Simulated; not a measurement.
# A series of single points on Al₂O₃

System: Al₂O₃ (5 atoms in the cell).
Method: DFT LDA, scalar-relativistic, plane waves, PAW, PAW set soft_1, no spin polarisation.

The 5 runs differ only in the geometry, by a shift of atoms along one path in a fixed cell. The shift s is measured from run 3: Al1 moves along the Cartesian direction (0.87, 0.50, 0.00). The structure derives from a Materials Project entry.

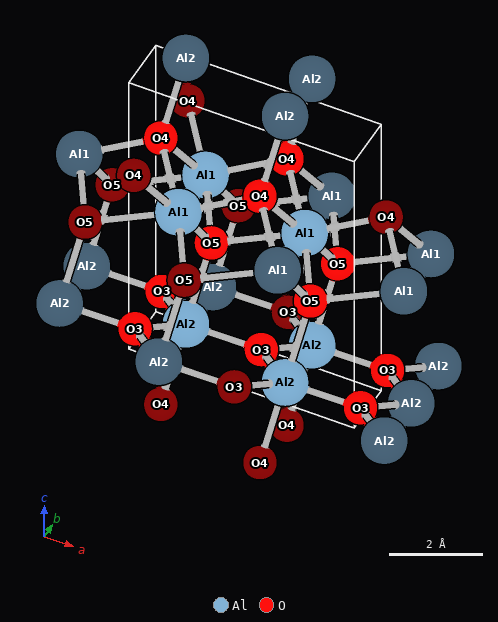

Figure 1. The structure of run 3 (ball-and-stick view of the cell 2 times as large as that of the calculation, set on its symmetry axes, seen slightly off an axis; neighbours outside the cell are drawn fainter; atoms are numbered from 1 in the order of the input). An atom can appear more than once, as a periodic image.

### Input of run 3
```yaml
crystal:
  lattice:
    - [1.4941507754, 0.8626483524, 5.7166928801]
    - [-1.4941507754, 0.8626483524, 5.7166928801]
    - [0.0, -1.7252967048, 5.7166928801]
  atoms:
    - { symbol: Al, position: [0.8620817292, 0.77948724, 0.77948724] }
    - { symbol: Al, position: [0.3066502201, 0.3066502201, 0.3066502201] }
    - { symbol: O, position: [0.9718648741, 0.9718648741, 0.9718648741] }
    - { symbol: O, position: [0.4178966026, 0.4178966026, 0.4178966026] }
    - { symbol: O, position: [0.1935685468, 0.1935685468, 0.1935685468] }
basis:
  ecutwfc: 420
kpoints:
  mp_grid: { grid: [9, 9, 9] }
hamiltonian:
  xc: lda
  pseudopotentials: { kind: paw, paw: { folder: soft_1 } }
scf:
  occupations: { method: gaussian, width: 0.05 }
output:
  forces: true
  stress: true
  eigenvalues: true
```

Command:
```bash
dft run input.yaml --threads 2 --pin off --max-ram 4096MiB --backend cpu --events-out ev --progress --plain --runs-dir out
```

Lattice vectors (Å) and fractional positions of run 3:
```
   1.494151    0.862648    5.716693
  -1.494151    0.862648    5.716693
   0.000000   -1.725297    5.716693
Al  0.862082  0.779487  0.779487
Al  0.306650  0.306650  0.306650
O   0.971865  0.971865  0.971865
O   0.417897  0.417897  0.417897
O   0.193569  0.193569  0.193569
```

Run 2 differs from it as follows:
```diff
-    - { symbol: Al, position: [0.8620817292, 0.77948724, 0.77948724] }
+    - { symbol: Al, position: [0.7519557436, 0.8345502328, 0.8345502328] }
```

### Results, with one run withheld

```tsv
run	shift s of Al1 (Å)	free energy per atom, from the lowest run given (meV)	pressure (GPa)	gap on the mesh (eV)	force along the path (eV/Å)
1	−0.4275	58.23	6.17	4.37	2.944
2	−0.2850	?	?	?	?
3	0.0000	0.00	1.47	4.36	−1.157
4	0.1425	52.98	5.96	4.37	−2.654
5	0.2850	158.98	13.75	4.39	−4.966
```

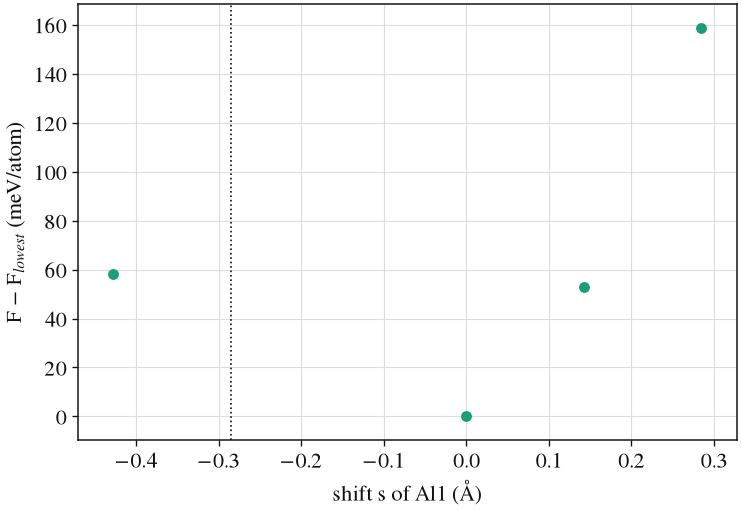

Figure 2. Free energy per atom of the runs given; the dotted line marks run 2.

Estimate the energy of run 2 from the others.

A quadratic polynomial in the coordinate, fitted to the 4 runs given, misses them by at most 4.18 meV per atom. With x = s − 0.0000, it reads F = −2.7887 + 279.69 x + 989.65 x² (meV per atom). At run 2 it gives −2.12 meV per atom, and the run itself gives 0.62. The slope of the fit gives a force −dF/ds of 1.422 eV/Å along the path (summed over the atoms that move), and the printed forces give 1.223 eV/Å. The fit has its minimum at s = −0.1413 Å. The fit misses that run by 2.74 meV per atom.

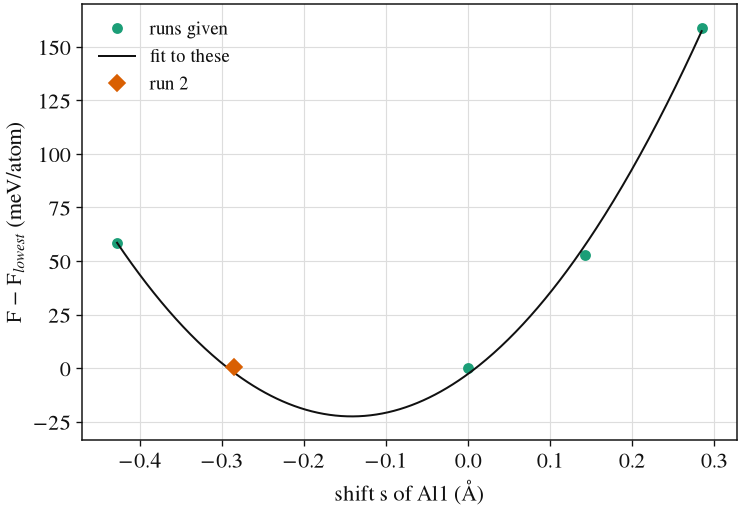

Figure 3. The fit and the withheld run.

### Output, shortened to warnings, some set-up lines, iterations and results (run 2)
```
Warning: [file] the record states the generating functional pbe (its physics header spells it `PBE`), which answers neither for hamiltonian.xc's functional nor for the lda family's — results may be inconsistent (PPs are generated against a specific XC)
Warning: [file] the record states the generating functional pbe (its physics header spells it `PBE`), which answers neither for hamiltonian.xc's functional nor for the lda family's — results may be inconsistent (PPs are generated against a specific XC)
Basis set: ecut = 420 eV, 817 PW (Γ), FFT grids on a1−a3, a2−a3, a3
Symmetry: 2 space group operations
k-points: 205 of 729 (time reversal used)
Initial density: superposition of atomic densities (chi_scale 0.1, normalization cell, long waves kept (reshape's long-wave potential 0.01 eV rms))
[...]
SCF iter   1: F=—  HF=-2701.546049 eV  |F-HF|=—  |Δ(HF+E_count)|=         —  Δρ=1.29e-1  dr2=7.04e0  ethr=3.10e-3  ⟨swp⟩=5.9  Hψ=19365  notcnv=0
SCF iter   2: F=—  HF=-2699.385102 eV  |F-HF|=—  |Δ(HF+E_count)|=    2.16e0  Δρ=3.38e-2  dr2=3.00e-1  ethr=3.10e-3  ⟨swp⟩=2.5  Hψ=8557  notcnv=0  defer=205
SCF iter   3: F=—  HF=-2699.292582 eV  |F-HF|=—  |Δ(HF+E_count)|=   9.25e-2  Δρ=1.26e-2  dr2=4.12e-2  ethr=1.25e-3  ⟨swp⟩=2.0  Hψ=4077  notcnv=0  defer=205
SCF iter   4: F=—  HF=-2699.281019 eV  |F-HF|=—  |Δ(HF+E_count)|=   1.16e-2  Δρ=9.54e-4  dr2=2.72e-4  ethr=1.72e-4  ⟨swp⟩=2.8  Hψ=5554  notcnv=0  defer=205
SCF iter   5: F=—  HF=-2699.280950 eV  |F-HF|=—  |Δ(HF+E_count)|=   6.87e-5  Δρ=2.68e-4  dr2=1.47e-5  ethr=1.13e-6  ⟨swp⟩=2.0  Hψ=5449  notcnv=0
SCF iter   6: F=—  HF=-2699.280947 eV  |F-HF|=—  |Δ(HF+E_count)|=   2.77e-6  Δρ=5.07e-5  dr2=6.91e-7  ethr=6.12e-8  ⟨swp⟩=2.1  Hψ=4950  notcnv=0
SCF iter   7: F=-2699.280947 eV  HF=-2699.280947 eV  |F-HF|=2.76e-8  |Δ(HF+E_count)|=   1.91e-7  Δρ=1.16e-5  dr2=3.34e-8  ethr=4.17e-10  ⟨swp⟩=5.1  Hψ=15826  notcnv=0
SCF 1 converged in 7 iterations: F = -2699.280947 eV  dr2 = 3.34e-8
SCF converged after 7 iterations
Free energy (F): -2699.280947 eV
Harris-Foulkes:  -2699.280947 eV  (|F-HF|=2.76e-8)
Internal energy: -2699.280947 eV  (E = F + TS)
E sigma→0 (E₀):  -2699.280947 eV
Fermi energy:    9.865631 eV
--- Per-component energies (eV) ---
  E_band       = 15.785560
  E_kinetic    = 567.185076
  E_local      = -1018.810221  (includes V_loc(G=0)·N_el)
  E_nonlocal   = 184.125551
  E_hartree    = 382.471524
  E_xc         = -291.340778
  E_vxc        = -337.495019  (∫ρ·V_xc dr)
  E_paw        = -1348.407765  (= ΣΔE_a)
  E_vpaw       = -144.159721  (= ΣTr[D̂ρ^β])
  E_aug_tail   = 0.002454  (compensation charges beyond the density's cutoff)
  E_ewald      = -1174.908985
  E_core_change = 0.402198  (= ΣΔE_core)
  E_smearing   = -0.000000  (= −TS)
  E_closure    = -0.000000  (closes the sum)
  Σ components = -2699.280947   (vs F -2699.280947, Δ=0.00e0)
--- Forces (eV/Å), atoms counted from 1 ---
  atom   1  Al     1.05921007     0.61153522    -0.09951575
  atom   2  Al    -0.01741378    -0.01005385    -0.00152622
  atom   3  O      0.00751923     0.00434123     0.00175574
  atom   4  O     -0.31804055    -0.18362080    -0.13338093
  atom   5  O     -0.73129683    -0.42221442     0.23269738
  max |Σ_I F_I| component: 3.02e-5 eV/Å
--- Stress (GPa, compression-positive) ---
        2.267003       1.093510      -1.736872
        1.093510       1.004326      -1.002784
       -1.736872      -1.002784       1.205841
  P = ⅓ Tr σ = 1.4924 GPa (14.924 kbar)
```

Warnings of the run: the PAW datasets were made with another functional.

Cost: 5 timed runs behind this (LDA single point; inputs of 5 atoms) needed 13 s of wall time each, on 2 threads of Arm Neoverse N1. The hosts were shared, so the times are rough. The program was a development build.
